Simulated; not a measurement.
## TePb: accuracy against cost in an optics calculation

Numerical settings are varied one series at a time, to find where the response of TePb stops changing and what that costs.

Program: an electronic-structure code. Level of theory: DFT, PBE, plane-wave PAW, default files, scalar-relativistic, independent-particle optical response without local fields. Results are calculated unless marked as measured.

In doubt: the program warns that the response may not be converged on this k-mesh (in some of the runs), which bears on dielectric and field responses.

**1. The starting structure**

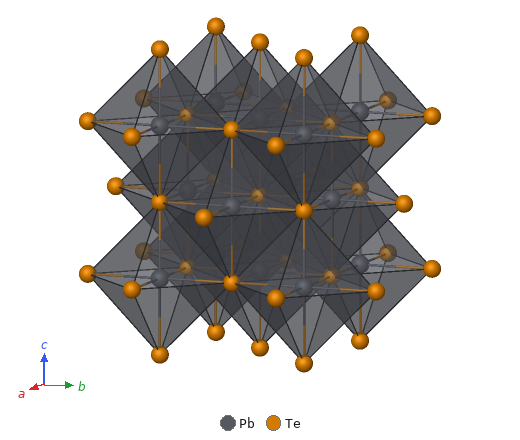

The starting structure, seen slightly off an axis (lead dark grey, tellurium orange). This picture shows the conventional cell, with its axes. Some periodic images of atoms are drawn too.

**2. Ground state and bands**

First the ground state: is it a metal or has it a gap?

File input.yaml:

```yaml
crystal:
  lattice:
    - [0.0, 3.231, 3.231]
    - [3.231, 0.0, 3.231]
    - [3.231, 3.231, 0.0]
  atoms:
    - { symbol: Pb, position: [0.0, 0.0, 0.0] }
    - { symbol: Te, position: [0.5, 0.5, 0.5] }
kpoints:
  mp_grid: { grid: [6, 6, 6] }
  band_path:
    path:
      - [[0.0, 0.0, 0.0], [0.5, 0.0, 0.5], [0.5, 0.25, 0.75], [0.375, 0.375, 0.75], [0.0, 0.0, 0.0], [0.5, 0.5, 0.5], [0.625, 0.25, 0.625], [0.5, 0.25, 0.75], [0.5, 0.5, 0.5], [0.375, 0.375, 0.75]]
      - [[0.625, 0.25, 0.625], [0.5, 0.0, 0.5]]
    npoints: 5
scf:
  occupations: { method: fermi_dirac, width: 0.05 }
  n_extra_bands: 6
hamiltonian:
  xc: pbe
  pseudopotentials: { kind: paw }
output:
  forces: true
  stress: true
  populations: true
  write_bands: true
```

Started as:

```bash
$ dft run input.yaml --threads 4 --pin off --max-ram 8192MiB --backend cpu --events-out ev --progress --plain --runs-dir out
```

Output:

```text
[...]
Crystal: 2 atoms, lattice volume = 67.459 Å³
Basis set: ecut = 420 eV, 1363 PW (Γ), exchange–correlation on 64×64×64 points (8 copies of the dense FFT grid, shifted against one another)
Bands: 21, of which v1, the nominal top of the filled ones, is band 15 counted from 1 (14 counted from 0)
[...]
Space group: Fm-3m (ITA 225), of the structure as read, at distance tolerance 4.1e-5 Å
k-points: 16 of 216
[...]
preconditioner: auto → none  [insulator: Δε(μ)=0.728 eV  Ē_g=16.303 eV  σ=0.050 eV  W_gap=1.00  n_scr=14 (ndim 8)  ℏωp=20.2 eV  f_vac=0.014  D(μ)=0.00/eV (n_scr^D=0)  ε∞_Penn≈2.5]
[...]
SCF 1 converged in 7 iterations: F = -18887.165169 eV  dr2 = 8.55e-9
[...]
SCF converged after 7 iterations
Free energy (F): -18887.165169 eV
[...]
Fermi energy:    9.071939 eV
[...]
```

It took 0.89 s on 4 threads of Arm Neoverse V2, shared host; peak memory 0.35 GiB.

There is a gap, 0.73 eV on the path, so no carriers' term is needed. The cell is left with a pressure of 2.1 GPa, as it stands unrelaxed at this level.

**3. Spectrum**

With the density converged, the vertical transitions are summed over the zone.

input.yaml, the sections that differ from step 2:

```yaml
kpoints:
  mp_grid: { grid: [6, 6, 6] }
scf:
  occupations: { method: fixed }
output:
  optics:
    e_range: [0, 15]
    de: 0.05
    sigma: 0.15
    nscf_kmesh: { grid: [10, 10, 10] }
    bands: { spectra_wanted_up_to: 15 }
# crystal, hamiltonian: as in step 2
```

Output:

```text
[...]
Crystal: 2 atoms, lattice volume = 67.459 Å³
Basis set: ecut = 420 eV, 1363 PW (Γ)
Bands: 19, of which v1, the nominal top of the filled ones, is band 15 counted from 1 (14 counted from 0)
[...]
k-points: 16 of 216
[...]
SCF 1 converged in 9 iterations: F = -18887.165171 eV  dr2 = 2.89e-13
[...]
SCF converged after 9 iterations
Free energy (F): -18887.165171 eV
[...]
Fermi energy:    8.705625 eV
[...]
(head of the table of spectra)
# eps_inf(xx yy zz) = 29.343721 29.343721 29.343721
# eps_inf_bands = all
# eps_inf_summed_bands(xx yy zz) = 29.231939 29.231939 29.231939
# eps_inf_completed(xx yy zz) = 29.343721 29.343721 29.343721
# k_sum = mesh_cells
# eps2_relative_error = 0.0087
# eps_inf_relative_error = 0.0037
# f_sum_n_eff(xx yy zz) = 19.167253 19.167253 19.167253 of n_electrons = 30.000000
# f_sum_n_eff_momentum_only(xx yy zz) = 11.413487 11.413487 11.413487
# n_bands = 40
# n_bands_set_by = photon_energy
# valid_up_to_ev = 22.491276
# evaluated_top_ev = 62.600000
# all_electron_strengths = true
# band_completion = completed
# lanczos_steps = 8
# wanted_up_to_ev = 15.000000
# change_inside_cells = 0.0008 (estimated)
```

Wall time 8.9 s (4 threads); peak memory 0.76 GiB; 33 s of CPU time.

The Im ε, any direction has structure finer than the step of the table below, so its rows give means over 1 eV, whole bins alone (the curve runs from 0 to 15 eV). Peaks (eV: height): 1.9: 93.2.

Table of Im ε, any direction by photon energy; means over each step:

```csv
photon energy (eV),"Im ε, any direction"
1,5.45
2,61.2
3,13.9
4,3.66
5,2.07
6,4.05
7,4.72
8,2.24
9,1.71
10,1.57
11,0.949
12,0.695
13,0.546
14,0.389
```

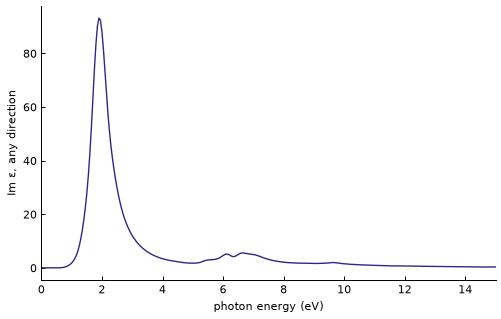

Im ε, any direction against photon energy.

**4. K-mesh of the sum at mesh points**

A plain sum over mesh points converges slowly, because sharp features of the joint density of states are sampled at few places.

Edit input.yaml of step 3 so:

```diff
@@ -20,3 +20,4 @@
     sigma: 0.15
-    nscf_kmesh: { grid: [10, 10, 10] }
+    nscf_kmesh: { grid: [4, 4, 4] }
+    kdotp_interpolation: "off"
     bands: { spectra_wanted_up_to: 15 }
```

The other runs of the series differ from it in this setting alone.

```csv
k-mesh of the sum at mesh points,"electronic dielectric constant ε∞, mean over x, y and z (by symmetry where fewer were run)",against the last (%),curve against the last (%),time,memory (GiB)
4×4×4,42,+43.13,66.8,1.9 s,0.32
5×5×5,29.4,+0.18,42.4,2.1 s,0.34
7×7×7,28.46,-3.00,30.1,2.7 s,0.36
9×9×9,28.84,-1.72,17.3,3.7 s,0.41
12×12×12,29.37,+0.08,16.3,6 s,0.51
16×16×16,29.34,+0.00,0.0,11 s,0.71
```

The curve's departure is the area between Im ε of a run and of the last, over the area under the last, as far as both reach. Times are for 4 threads of Arm Neoverse V2, shared host.

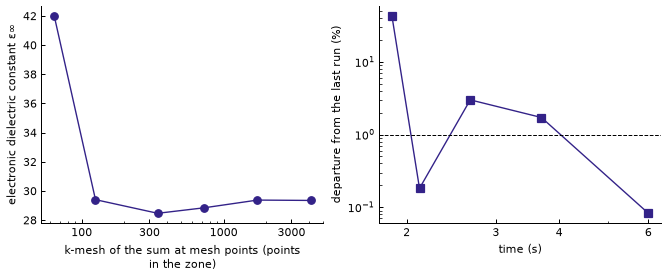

The result against the k-mesh of the sum at mesh points, and its departure from the last run against time; the dashed line marks 1 %.

The Im ε has structure finer than the step of the table below, so its rows give means over 1 eV, whole bins alone (the curve runs from 0 to 15 eV). Peaks (eV: height): 4×4×4 0.8: 16.1, 1.2: 108, 1.6: 54.2, 2.1: 83.4, 2.8: 31.5; 9×9×9 1.9: 104; 16×16×16 1.9: 94.5.

The runs together. The Im ε by photon energy; means over each step:

```csv
photon energy (eV),4×4×4,9×9×9,16×16×16
1,34.7,6.07,5.08
2,49.7,60.9,61.6
3,15.2,12.3,13.6
4,3.50,3.97,3.89
5,2.24,1.94,2.05
6,3.35,4.14,4.06
7,5.08,4.80,4.71
8,2.53,2.03,2.27
9,1.25,1.77,1.68
10,1.62,1.58,1.59
11,0.845,0.965,0.927
12,0.672,0.714,0.715
13,0.616,0.552,0.538
14,0.293,0.370,0.387
```

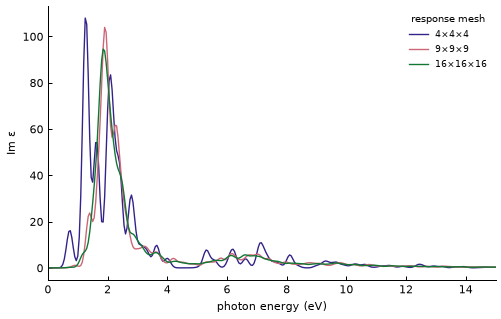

Im ε against photon energy.

From 12×12×12 on, the result stays within 1 % of the last run, at 55 % of its time. The series swings rather than settles, so this agreement can be chance. The curve still moves by 16 % between the last two runs.

**5. K-mesh with k·p interpolation**

Interpolation inside the mesh's cells should converge on much coarser meshes.

Edit input.yaml of step 4 so:

```diff
@@ -21,3 +21,2 @@
     nscf_kmesh: { grid: [4, 4, 4] }
-    kdotp_interpolation: "off"
     bands: { spectra_wanted_up_to: 15 }
```

The other runs of the series differ from it in this setting alone.

```csv
k-mesh with k·p interpolation,"electronic dielectric constant ε∞, mean over x, y and z (by symmetry where fewer were run)",against the last (%),main peak (eV),curve against the last (%),time,memory (GiB)
4×4×4,29.35,+0.01,1.92,0.1,6.5 s,0.53
6×6×6,29.35,+0.02,1.91,0.1,9.5 s,0.59
8×8×8,29.35,+0.02,1.91,0.1,19 s,0.68
10×10×10,29.34,-0.01,1.92,0.1,8.9 s,0.76
14×14×14,29.35,+0.00,1.91,0.0,17 s,1.1
```

Times are for 4 threads of Arm Neoverse V2, shared host.

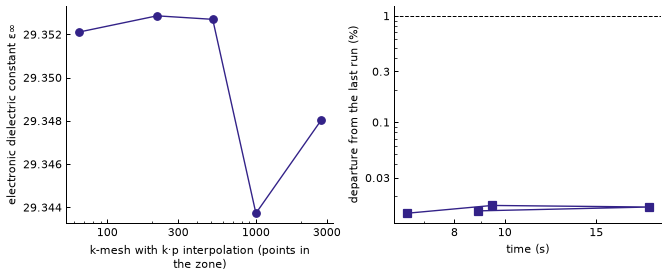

The result against the k-mesh with k·p interpolation, and its departure from the last run against time; the dashed line marks 1 %.

The Im ε has structure finer than the step of the table below, so its rows give means over 1 eV, whole bins alone (the curve runs from 0 to 15 eV). Peaks (eV: height): 4×4×4 1.9: 93.4; 8×8×8 1.9: 93.5; 14×14×14 1.9: 93.4.

The runs together. The Im ε by photon energy; means over each step:

```csv
photon energy (eV),4×4×4,8×8×8,14×14×14
1,5.42,5.43,5.43
2,61.3,61.3,61.3
3,13.9,13.8,13.8
4,3.66,3.66,3.66
5,2.07,2.06,2.06
6,4.06,4.06,4.06
7,4.72,4.72,4.72
8,2.24,2.24,2.24
9,1.71,1.71,1.71
10,1.57,1.57,1.57
11,0.950,0.950,0.949
12,0.696,0.696,0.695
13,0.546,0.546,0.546
14,0.390,0.389,0.389
```

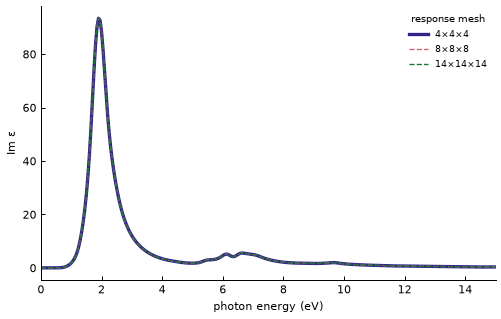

Im ε against photon energy.

Even the cheapest run, 4×4×4, lies within 1 % of the last. The whole curve is within 5 % from 4×4×4 on.

**6. Number of bands**

Each empty band adds transitions at higher energy and a little to the static response.

Edit input.yaml of step 5 so:

```diff
@@ -20,3 +20,3 @@
     sigma: 0.15
-    nscf_kmesh: { grid: [4, 4, 4] }
-    bands: { spectra_wanted_up_to: 15 }
+    nscf_kmesh: { grid: [10, 10, 10] }
+    bands: { spectra_wanted_up_to: 6 }
```

The other runs of the series differ from it in this setting alone.

```csv
number of bands,ε∞ from the summed bands alone,against the last (%),main peak (eV),time,memory (GiB)
25 bands,29.13,-0.70,1.92,6.9 s,0.62
31 bands,29.18,-0.53,1.92,7.8 s,0.7
40 bands,29.23,-0.35,1.92,8.9 s,0.76
60 bands,29.3,-0.10,1.92,11 s,0.86
85 bands,29.33,+0.00,1.92,15 s,1.1
```

Times are for 4 threads of Arm Neoverse V2, shared host.

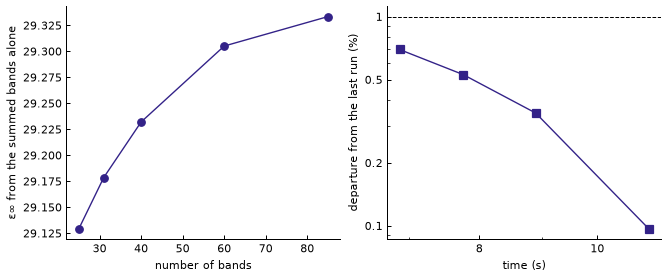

The result against the number of bands, and its departure from the last run against time; the dashed line marks 1 %.

The Im ε, 25 bands = 40 bands = 85 bands has structure finer than the step of the table below, so its rows give means over 0.5 eV, whole bins alone (the curve runs from 0 to 7.95 eV). Peaks (eV: height): 1.90: 93.2.

The runs together. The Im ε, 25 bands = 40 bands = 85 bands by photon energy; means over each step:

```csv
photon energy (eV),"Im ε, 25 bands = 40 bands = 85 bands"
0.5,0.0371
1.0,2.59
1.5,32.5
2.0,78.6
2.5,31.3
3.0,12.5
3.5,6.13
4.0,3.48
4.5,2.29
5.0,1.82
5.5,2.81
6.0,4.36
6.5,4.93
7.0,4.92
7.5,3.22
```

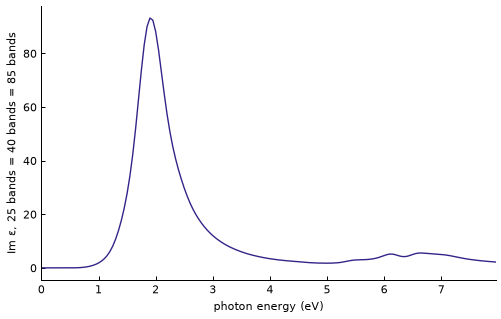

Im ε, 25 bands = 40 bands = 85 bands against photon energy.

Even the cheapest run, 25 bands, lies within 1 % of the last. With the program's estimate for the higher bands added, the runs give 29.34 to 29.35, so the estimate removes most of this error.

**7. Basis size**

The basis has to describe filled and empty states alike.

Edit input.yaml of step 6 so:

```diff
@@ -15,2 +15,4 @@
   pseudopotentials: { kind: paw }
+basis:
+  ecutwfc: 230.0
 output:
@@ -21,2 +23,2 @@
     nscf_kmesh: { grid: [10, 10, 10] }
-    bands: { spectra_wanted_up_to: 6 }
+    bands: { spectra_wanted_up_to: 15 }
```

The other runs of the series differ from it in this setting alone.

```csv
basis size,"electronic dielectric constant ε∞, mean over x, y and z (by symmetry where fewer were run)",against the last (%),main peak (eV),curve against the last (%),time,memory (GiB)
230 eV,27.08,-7.73,1.99,12.9,11 s,0.66
290 eV,29.16,-0.63,1.92,1.0,5.9 s,0.67
360 eV,29.35,+0.01,1.91,0.0,7.3 s,0.73
420 eV,29.34,+0.00,1.92,0.0,8.9 s,0.76
520 eV,29.34,+0.00,1.92,0.0,11 s,0.81
670 eV,29.34,+0.00,1.92,0.0,14 s,0.88
```

Times are for 4 threads of Arm Neoverse V2, shared host.

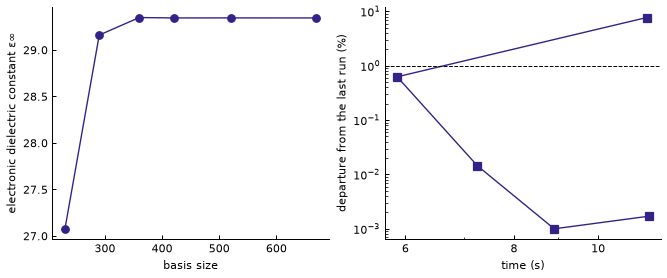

The result against the basis size, and its departure from the last run against time; the dashed line marks 1 %.

From 290 eV on, the result stays within 1 % of the last run, at 42 % of its time. The whole curve is within 5 % from 290 eV on.

**8. K-mesh of the static perturbation run**

This series holds local fields and the functional's kernel, unlike the sums above. Perturbation theory needs no empty bands, but the field response converges with the mesh more slowly than the energy.

input.yaml, the sections that differ from step 7:

```yaml
kpoints:
  mp_grid: { grid: [4, 4, 4] }
dielectric:
  field_mesh: kpoints
# crystal, scf, hamiltonian: as in step 7
# basis: removed
# output: removed
```

The other runs of the series differ from it in this setting alone.

```csv
k-mesh of the static perturbation run,"electronic dielectric constant ε∞, mean over x, y and z (by symmetry where fewer were run)",against the last (%),time,memory (GiB)
4×4×4,22.66,-14.61,1.8 s,0.39
5×5×5,24.33,-8.29,2.3 s,0.41
6×6×6,25.25,-4.86,3.4 s,0.46
8×8×8,26.53,+0.00,6.4 s,0.56
```

Times are for 4 threads of Arm Neoverse V2, shared host.

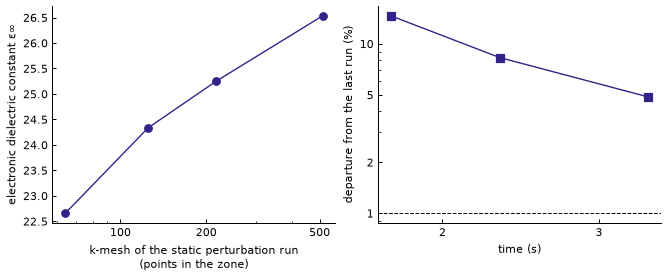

The result against the k-mesh of the static perturbation run, and its departure from the last run against time; the dashed line marks 1 %.

The last two runs still differ by 4.9 %, so the k-mesh of the static perturbation run isn't converged to 1 % within this series.

**9. Outcome**

```json
{
  "k-mesh of the sum at mesh points": "12×12×12 (29.37, 6 s)",
  "k-mesh with k·p interpolation": "4×4×4 (29.35, 6.5 s)",
  "number of bands": "25 bands (29.13, 6.9 s)",
  "basis size": "290 eV (29.16, 5.9 s)",
  "k-mesh of the static perturbation run": "not converged (26.53, 6.4 s)"
}
```

In words: Settings that hold the static response within 1 %: k-mesh of the sum at mesh points: 12×12×12; basis size: 290 eV; number of bands (summed bands alone): 25 bands; k-mesh with k·p interpolation: 4×4×4. Not converged here: k-mesh of the static perturbation run. The static response is most sensitive to the k-mesh of the sum at mesh points, where the cheapest run is off by 43.1 %. For the whole curve within 5 %: k-mesh with k·p interpolation: 4×4×4; basis size: 290 eV. Converging each setting alone doesn't prove that they hold together. Convergence concerns the numerics only. In the base spectrum excitons and phonon-assisted transitions are missing, and so are local fields; PBE gaps are as a rule too small, which pulls the onset down and ε∞ up, while the missing spin-orbit coupling works the other way with such heavy atoms. In the base run ε includes the program's bounded estimate of what the bands above those summed add. Spin-orbit coupling is left out although heavy atoms are present.

[Logs are printed without paths, hosts, clocks, repeated set-up lines and the standing remarks that a program may print on its own settings, such as how far it seeks lower states.]

[Hosts, paths, dates, database ids (printed as entryN), source tags and the programs' standing remarks are cut or masked in the printed files.]
